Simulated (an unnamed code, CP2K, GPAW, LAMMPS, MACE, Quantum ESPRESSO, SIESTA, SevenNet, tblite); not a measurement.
# Quantum ESPRESSO runs on amorphous 57SiO2-30PbO-13Na2O (mol %) (62 atoms)

Wanted: Quantum ESPRESSO inputs and outputs for amorphous 57SiO2-30PbO-13Na2O (mol %) (62 atoms), checked against a plane-wave reference.

Method: the method is named at each step, in Quantum ESPRESSO 7.5.

**1. Set-up**

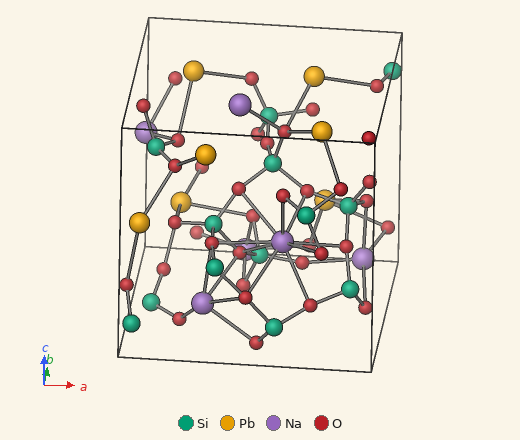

The cell as given, slightly off an axis (silicon teal, lead orange, sodium purple, oxygen red). Bonds to atoms that aren't drawn are left out.

The cell holds 62 atoms: 13 Si, 7 Pb, 6 Na and 36 O. Cell: a = 9.392 Å, b = 9.392 Å, c = 9.392 Å, α = 90.0°, β = 90.0°, γ = 90.0°. 62 atoms (13 Si, 7 Sr, 6 Na, 36 O) placed at random at 3.47 g/cm³, melted at 5000 K for 10 ps at fixed volume with the Morse and Coulomb pair potential with partial charges (Pedone, Malavasi, Menziani, Cormack and Segre, J. Phys. Chem. B 110, 11780 (2006)). Quenched from 5000 K to 300 K at 10 K/ps and fixed volume, held 5 ps, then minimised at fixed cell. Then Sr was replaced by Pb and the cell scaled by 1.008 (the potential has no terms for the new elements, so the cell is a start for a DFT relaxation).

The yardstick, on the same geometry:

- method: Kohn-Sham DFT, PBE, PAW, plane waves (unnamed code); cutoff 420 eV, Γ point, fermi-dirac smearing of 0.05 eV; PAW set soft_2
- r.m.s. force component: 0.8898 eV/Å
- longest force: 2.929 eV/Å
- pressure: 6.803 GPa
- gap (highest filled to lowest empty level): 2.603 eV
- SCF cycles: 9
- time: 3.8 s on 8 threads of Arm Neoverse V2, shared host
- CPU time: 26 s

**2. PBE, sssp-1.3.0-efficiency, 60/480 Ry**

Method: Kohn-Sham DFT, PBE, SSSP efficiency 1.3.0 pseudopotentials, plane waves.

pw.in

```
&control
  calculation = 'scf'
  pseudo_dir = './pseudo'
  outdir = './tmp'
  disk_io = 'none'
  tprnfor = .true.
  tstress = .true.
/
&system
  ibrav = 0
  nat = 62
  ntyp = 4
  ecutwfc = 60
  ecutrho = 480
  nosym = .true.
  occupations = 'smearing'
  smearing = 'fd'
  degauss = 0.003675
/
&electrons
  conv_thr = 3.1e-07
  electron_maxstep = 100
  mixing_beta = 0.4
  mixing_mode = 'plain'
  diagonalization = 'david'
/
ATOMIC_SPECIES
Si 28.085 Si.upf
Pb 207.200 Pb.upf
Na 22.990 Na.upf
O 15.999 O.upf
CELL_PARAMETERS angstrom
9.39214 0.00000 0.00000
0.00000 9.39214 0.00000
0.00000 0.00000 9.39214
ATOMIC_POSITIONS crystal
Si 0.09020 0.46597 0.69986
Si 0.05021 0.00803 0.14649
Si 0.49415 0.86440 0.66892
Si 0.85064 0.49310 0.47869
Si 0.88510 0.26725 0.22662
Si 0.08342 0.44399 0.03105
Si 0.72616 0.07363 0.63115
Si 0.49353 0.58354 0.19841
Si 0.96552 0.99132 0.83562
Si 0.54518 0.53265 0.62572
Si 0.60508 0.08613 0.12886
Si 0.37296 0.03411 0.39942
Si 0.33017 0.38186 0.41870
Pb 0.72377 0.82641 0.33486
Pb 0.68402 0.72085 0.92347
Pb 0.06123 0.15391 0.51654
Pb 0.20536 0.74904 0.90146
Pb 0.16898 0.70177 0.34878
Pb 0.31883 0.14261 0.83585
Pb 0.75834 0.31863 0.88108
Na 0.89631 0.64823 0.17669
Na 0.01700 0.79917 0.59681
Na 0.31101 0.19858 0.16051
Na 0.42506 0.40520 0.93415
Na 0.41026 0.86075 0.08206
Na 0.61384 0.27675 0.41113
O 0.34239 0.20778 0.42064
O 0.42072 0.88836 0.81556
O 0.73680 0.18818 0.18392
O 0.18040 0.32477 0.69086
O 0.03596 0.48200 0.86731
O 0.66041 0.92079 0.68094
O 0.10919 0.99367 0.74500
O 0.85730 0.36223 0.36524
O 0.42132 0.44690 0.54712
O 0.43007 0.43560 0.27511
O 0.96910 0.87742 0.20740
O 0.16094 0.61370 0.66135
O 0.52703 0.17846 0.01192
O 0.44164 0.96368 0.53823
O 0.20570 0.98160 0.08427
O 0.65448 0.93494 0.08137
O 0.42793 0.61805 0.04487
O 0.20675 0.33353 0.01953
O 0.93787 0.43718 0.61658
O 0.68484 0.51326 0.52278
O 0.96923 0.06027 0.99142
O 0.22291 0.96514 0.38055
O 0.01433 0.15288 0.24318
O 0.92118 0.82884 0.84542
O 0.93607 0.37223 0.09900
O 0.17375 0.42634 0.39468
O 0.90653 0.64359 0.43166
O 0.85870 0.09666 0.74333
O 0.50509 0.70073 0.62976
O 0.11604 0.58880 0.10708
[... 2 atom lines left out ...]
O 0.66342 0.57849 0.17790
O 0.62107 0.19983 0.64936
O 0.59316 0.49774 0.78398
O 0.49402 0.05068 0.26849
K_POINTS gamma
```

Started as:

```
OMP_NUM_THREADS=1 mpirun -np 4 pw.x -in pw.in > output.txt
```

Log:

```text
Program PWSCF
     gamma-point specific algorithms are used
     one sub-group per band group will be used
     scalapack distributed-memory algorithm (size of sub-group:  2*  2 procs)
     Parallelization info
     sticks:   dense  smooth     PW     G-vecs:    dense   smooth      PW
     Min        3007    1500    371               248376    87832   10952
     Max        3010    1502    374               248386    87838   10958
     Sum       12033    6005   1489               993515   351339   43819
     bravais-lattice index     =            0
     lattice parameter (alat)  =      17.7486  a.u.
     unit-cell volume          =    5591.0101 (a.u.)^3
     number of atoms/cell      =           62
     number of atomic types    =            4
     number of electrons       =       420.00
     number of Kohn-Sham states=          252
     kinetic-energy cutoff     =      60.0000  Ry
     charge density cutoff     =     480.0000  Ry
     scf convergence threshold =      3.1E-07
     mixing beta               =       0.4000
     number of iterations used =            8  plain     mixing
     Exchange-correlation= SLA  PW   PBX  PBC
                           (   1   4   3   4   0   0   0)
     crystal axes: (cart. coord. in units of alat)
               a(1) = (   1.000000   0.000000   0.000000 )
               a(2) = (   0.000000   1.000000   0.000000 )
               a(3) = (   0.000000   0.000000   1.000000 )
     reciprocal axes: (cart. coord. in units 2 pi/alat)
               b(1) = (  1.000000  0.000000  0.000000 )
               b(2) = (  0.000000  1.000000  0.000000 )
               b(3) = (  0.000000  0.000000  1.000000 )
     PseudoPot. # 1 for Si:
     Pseudo is Ultrasoft + core correction, Zval =  4.0
     PseudoPot. # 2 for Pb:
     Pseudo is Projector augmented-wave + core cor, Zval = 14.0
     PseudoPot. # 3 for Na:
     Pseudo is Ultrasoft, Zval =  9.0
     PseudoPot. # 4 for O :
     Pseudo is Projector augmented-wave + core cor, Zval =  6.0
     atomic species   valence    mass     pseudopotential
     Si                4.00    28.08500     Si( 1.00)
     Pb               14.00   207.20000     Pb( 1.00)
     Na                9.00    22.99000     Na( 1.00)
     O                 6.00    15.99900     O ( 1.00)
     No symmetry found
   Cartesian axes
     number of k points=     1  Fermi-Dirac smearing, width (Ry)=  0.0037
                       cart. coord. in units 2pi/alat
        k(    1) = (   0.0000000   0.0000000   0.0000000), wk =   2.0000000
     Dense  grid:   496758 G-vectors     FFT dimensions: ( 125, 125, 125)
     Smooth grid:   175670 G-vectors     FFT dimensions: (  90,  90,  90)
     Initial potential from superposition of free atoms
     starting charge     419.9385, renormalised to     420.0000
     Starting wfcs are  289 randomized atomic wfcs
     Self-consistent Calculation
     iteration #  1     ecut=    60.00 Ry     beta= 0.40
     total energy              =   -8314.54568163 Ry
     estimated scf accuracy    <      17.56653618 Ry
     iteration #  2     ecut=    60.00 Ry     beta= 0.40
     total energy              =   -8318.79271249 Ry
     estimated scf accuracy    <       0.90804562 Ry
     iteration #  3     ecut=    60.00 Ry     beta= 0.40
     total energy              =   -8318.89661494 Ry
     estimated scf accuracy    <       0.26144580 Ry
     iteration #  4     ecut=    60.00 Ry     beta= 0.40
     total energy              =   -8318.92349220 Ry
     estimated scf accuracy    <       0.06521176 Ry
     iteration #  5     ecut=    60.00 Ry     beta= 0.40
     total energy              =   -8318.95574332 Ry
     estimated scf accuracy    <       0.01960786 Ry
     iteration #  6     ecut=    60.00 Ry     beta= 0.40
     c_bands:  1 eigenvalues not converged
     total energy              =   -8318.95443218 Ry
     estimated scf accuracy    <       0.00514036 Ry
[...]
total energy              =   -8318.95660559 Ry
[...]
iteration # 13     ecut=    60.00 Ry     beta= 0.40
     total energy              =   -8318.95660551 Ry
     estimated scf accuracy    <       0.00000137 Ry
     iteration # 14     ecut=    60.00 Ry     beta= 0.40
     total energy              =   -8318.95660552 Ry
     estimated scf accuracy    <       0.00000039 Ry
     iteration # 15     ecut=    60.00 Ry     beta= 0.40
     End of self-consistent calculation
          k = 0.0000 0.0000 0.0000 ( 21910 PWs)   bands (ev):
   -44.3224 -44.2117 -44.0411 -43.8884 -43.7807 -43.7621 -16.3072 -16.2517
   -16.2369 -16.2157 -16.1685 -16.1126 -16.0756 -16.0449 -15.9200 -15.8974
   -15.8577 -15.8417 -15.8218 -15.7749 -15.7373 -15.7233 -15.7125 -15.6805
   -14.7782 -14.3634 -14.1180 -13.9404 -13.7638 -13.6964 -13.6686 -13.5329
   -13.3579 -13.1194 -12.9245 -12.8550 -12.6826 -12.4973 -12.3851 -12.2816
   -11.9982 -11.9534 -11.8478 -11.7489 -11.7230 -11.6432 -11.5012 -11.4105
[...]
11.1248  11.3670  11.5658  11.6079  11.7075  11.8519  11.9054  12.1080
    13.0149  13.1265  13.2858  13.3917  13.5512  13.6809  13.8276  13.9406
    14.1048  14.1265  14.2294  14.2612  14.3727  14.4620  14.5529  14.5927
    14.7224  14.7491  14.8407  14.9583
     the Fermi energy is     7.4523 ev
!    total energy              =   -8318.95660564 Ry
     estimated scf accuracy    <       0.00000014 Ry
     smearing contrib. (-TS)   =      -0.00000000 Ry
     internal energy E=F+TS    =   -8318.95660564 Ry
     The total energy is F=E-TS. E is the sum of the following terms:
     one-electron contribution =   -1087.20793684 Ry
     hartree contribution      =     812.13715135 Ry
     xc contribution           =    -751.51066405 Ry
     ewald contribution        =   -1851.13292603 Ry
     one-center paw contrib.   =   -5441.24223007 Ry
     convergence has been achieved in  15 iterations
     Forces acting on atoms (cartesian axes, Ry/au):
     atom    1 type  1   force =    -0.00709602    0.00815676    0.01760592
     atom    2 type  1   force =    -0.02954965    0.03217264   -0.09392982
     atom    3 type  1   force =     0.06667983    0.03164495   -0.04737385
     atom    4 type  1   force =    -0.01136841    0.00328626    0.04600749
     atom    5 type  1   force =     0.01020819   -0.01568588   -0.04175993
     atom    6 type  1   force =     0.01116534   -0.04061906   -0.03355100
[...]
atom   60 type  4   force =    -0.04708255    0.08666020    0.03706925
     atom   61 type  4   force =     0.00845562   -0.03534079    0.05890311
     atom   62 type  4   force =    -0.00306140    0.00088401    0.00544746
     Total force =     0.486480     Total SCF correction =     0.000134
     Computing stress (Cartesian axis) and pressure
          total   stress  (Ry/bohr**3)                   (kbar)     P=       70.77
   0.00049298  -0.00012948   0.00009745           72.52      -19.05       14.34
  -0.00012948   0.00047800   0.00009921          -19.05       70.32       14.59
   0.00009745   0.00009921   0.00047230           14.34       14.59       69.48
     Message from routine punch:
     Nothing written, as per user request (disk_io='none')
```

Hardware: 4 MPI ranks of Arm Neoverse V2, shared host.

Banners, paths, timers and routine set-up lines are dropped from the logs unmarked, and long logs keep their key lines alone; longer cuts are marked.

Numbers from this run, and their distance from the reference:

```yaml
r_m_s_force_component: 0.9171 eV/Å
r_m_s_difference_of_force_components: 35.73 meV/Å
longest_difference_of_force_vectors: 127.5 meV/Å
force_difference_over_r_m_s_force: 4.016 %
slope_of_forces_against_the_reference_s: 1.03
correlation_of_force_components: 0.9997
spacing_of_highest_filled_and_lowest_empty_level: 2.599 eV
gap_difference: -0.0038 eV
pressure: 7.077 GPa
pressure_difference: 0.2742 GPa
```

Length of the force difference by element (eV/Å):

```csv
element,atoms,mean,most
Na,6,0.021,0.042
O,36,0.063,0.13
Pb,7,0.011,0.019
Si,13,0.054,0.076
```

Levels nearest the highest filled one (eV from it): -0.91, -0.86, -0.74, -0.70, -0.63, -0.59, -0.52, -0.46, -0.42, -0.30, -0.17, 0.00, 2.60, 2.99, 3.24, 3.55, 3.65, 3.79, 3.91, 4.16, 4.28, 4.37, 4.47, 4.58.

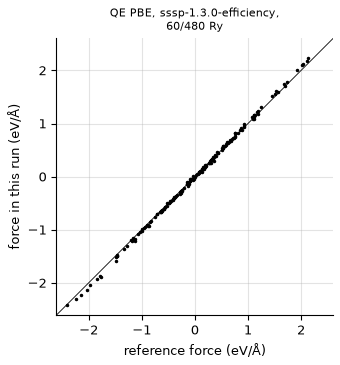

Force components against those of the reference; the line marks equality.

Local excerpt of 11 atoms (numbers count through the whole input) about Si10, picked at random; x, y, z are measured from there.

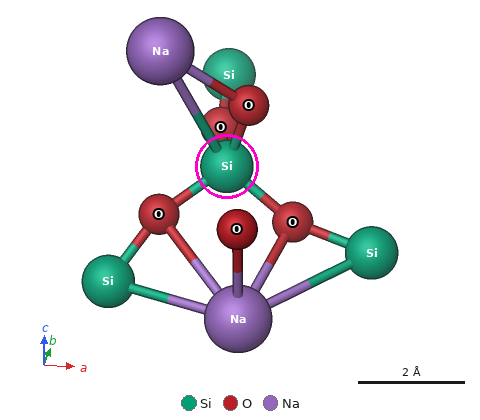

The atoms of the table, within 3.3 Å (arrows a, b, c point along x, y, z); some may hide others; the central atom is ringed.

```csv
atom,x,y,z,distance (Å),Fx,Fy,Fz (eV/Å)
Si10,0.00,0.00,0.00,0.00,0.89,0.58,-0.84
O61,0.45,-0.33,1.49,1.59,0.22,-0.91,1.51
O35,-1.16,-0.81,-0.74,1.60,0.11,-0.26,1.13
O55,-0.38,1.58,0.04,1.62,-0.34,-0.66,-0.60
O46,1.31,-0.18,-0.97,1.64,-0.21,-0.40,-0.47
Si13,-2.02,-1.42,-1.94,3.14,1.13,1.08,-1.48
Si3,-0.48,3.12,0.41,3.18,1.71,0.81,-1.22
Na26,0.64,-2.40,-2.02,3.20,0.15,-0.05,0.15
Si4,2.87,-0.37,-1.38,3.21,-0.29,0.08,1.18
O60,0.71,-3.13,0.22,3.21,-1.21,2.23,0.95
Na24,-1.13,-1.20,2.90,3.33,-0.11,0.75,0.31
```

Forces lie 4.0 % from the reference's.

**3. PBE, sssp-1.3.0-efficiency, 25/200 Ry**

Method: Kohn-Sham DFT, PBE, SSSP efficiency 1.3.0 pseudopotentials, plane waves.

Changes to pw.in since step 2:

```diff
@@ -12,4 +12,4 @@
   ntyp = 4
-  ecutwfc = 60
-  ecutrho = 480
+  ecutwfc = 25
+  ecutrho = 200
   nosym = .true.
```

Started as:

```
OMP_NUM_THREADS=1 mpirun -np 2 pw.x -in pw.in > output.txt
```

Log:

```text
[banner, memory and clock lines left out]
Program PWSCF
     gamma-point specific algorithms are used
[... lines left out ...]
     total energy              =   -8310.54249448 Ry
[... lines left out ...]
     total energy              =   -8310.57058706 Ry
[... lines left out ...]
     total energy              =   -8310.59007105 Ry
[... lines left out ...]
     total energy              =   -8310.59007262 Ry
[... lines left out ...]
     the Fermi energy is     7.4686 ev
!    total energy              =   -8310.59007297 Ry
[... lines left out ...]
     The total energy is F=E-TS. E is the sum of the following terms:
[... lines left out ...]
     convergence has been achieved in  11 iterations
     Forces acting on atoms (cartesian axes, Ry/au):
     atom    1 type  1   force =    -0.00792910    0.00830021    0.01797318
     atom    2 type  1   force =    -0.02987223    0.03445396   -0.09455313
     atom    3 type  1   force =     0.06706747    0.03281567   -0.04929026
[...]
atom   61 type  4   force =     0.00557154   -0.02408105    0.05890668
     atom   62 type  4   force =    -0.00658721    0.00045254    0.00414306
     Total force =     0.498659     Total SCF correction =     0.000903
     Computing stress (Cartesian axis) and pressure
          total   stress  (Ry/bohr**3)                   (kbar)     P=     -773.95
  -0.00525626  -0.00012153   0.00009622         -773.22      -17.88       14.15
  -0.00012153  -0.00524396   0.00010106          -17.88     -771.41       14.87
   0.00009622   0.00010106  -0.00528333           14.15       14.87     -777.20
     Message from routine punch:
     Nothing written, as per user request (disk_io='none')
```

Compared with the plane-wave run:

* r.m.s. force component: 0.9401 eV/Å
* r.m.s. difference of force components: 102.4 meV/Å
* longest difference of force vectors: 418.2 meV/Å
* force difference over r.m.s. force: 11.51 %
* slope of forces against the reference's: 1.051
* correlation of force components: 0.9952
* gap (highest filled to lowest empty level): 2.543 eV
* gap difference: -0.0597 eV
* pressure: -77.39 GPa
* pressure difference: -84.2 GPa
* energy less the same-level run's: 1836 meV/atom
* r.m.s. force difference from the same-level run: 86.39 meV/Å

This is a coarse setting, run to see what it loses.

Against the first run (4.0 %), the force difference from the reference is 12 %: the cutoff matters here.

**4. All runs compared**

Differences are against the plane-wave reference, forces as r.m.s. over components; share is that over the reference's r.m.s. force, slope the least-squares factor from reference forces to these. Total energies of different programs have different zeros and aren't compared.

```csv
run,"Δ force, r.m.s. (meV/Å)",share (%),slope,Δ pressure (GPa),Δ gap (eV),cores,CPU time,memory (GiB)
reference,-,-,-,-,-,8,26 s,1.0
"QE PBE, sssp-1.3.0-efficiency, 60/480 Ry",35.7,4.02,1.030,0.274,-0.0038,4,-,-
"QE PBE, sssp-1.3.0-efficiency, 25/200 Ry (coarse)",102,11.5,1.051,-84.2,-0.0597,2,-,-
```

Rows marked coarse were listed beforehand as settings not expected to be converged; some can still land near the reference.

CPU time is summed over cores on a shared host, where runs went side by side, so it is rough.

Within one program, basis, potentials and functional, energies share a zero. Each run against its twin at the usual cutoff or grid and solver:

```csv
run,twin,Δ energy (meV/atom),"Δ force, r.m.s. (meV/Å)"
"QE PBE, sssp-1.3.0-efficiency, 25/200 Ry","sssp-1.3.0-efficiency, 60/480 Ry",1836,86.4
```

**5. What came out**

```
nearest in forces : QE PBE, sssp-1.3.0-efficiency, 60/480 Ry, 4.0 %
```

In words: PBE on plane waves or a grid with other potentials, cutoffs or grids, coarse settings apart, differs from the reference by 4.0 % (QE PBE, sssp-1.3.0-efficiency, 60/480 Ry) of the r.m.s. force; this holds the reference's own error, so differences of a few per cent don't tell which side is nearer the exact PBE result (QE's 60 Ry are 816 eV, against the reference's 420 eV). Runs with settings chosen to be coarse differ by 12 % (QE PBE, sssp-1.3.0-efficiency, 25/200 Ry), their programs' other errors included. At the same functional, gaps differ from the reference's 2.60 eV by between -0.06 and -0.00 eV. In pressure, QE PBE, sssp-1.3.0-efficiency, 25/200 Ry misses by -84.2 GPa, at the same functional; a cutoff this low leaves a large Pulay stress. The quench rate of 10 K/ps is many orders above laboratory rates, so the cell is likely richer in defects and strain than a real sample. The network of bonds at the start is that of the classical potential that made the cell, and needn't be the one that DFT or experiment would give. The reference's pressure of 6.8 GPa belongs to a cell and atoms that aren't relaxed at this level. The electronic-structure runs sample only Γ, in a cell whose shortest periodic width is 9 Å. Spin–orbit coupling is left out, which matters for the levels of the heavy elements.

[Also dropped from logs without a mark: logging warnings of Python, and SIESTA's first energy breakdown and zero terms.]

[Logs are printed without paths, hosts, clocks, repeated set-up lines and the standing remarks that a program may print on its own settings, such as how far it seeks lower states.]

[Hosts, paths, dates, database ids (printed as entryN), source tags and the programs' standing remarks are cut or masked in the printed files.]
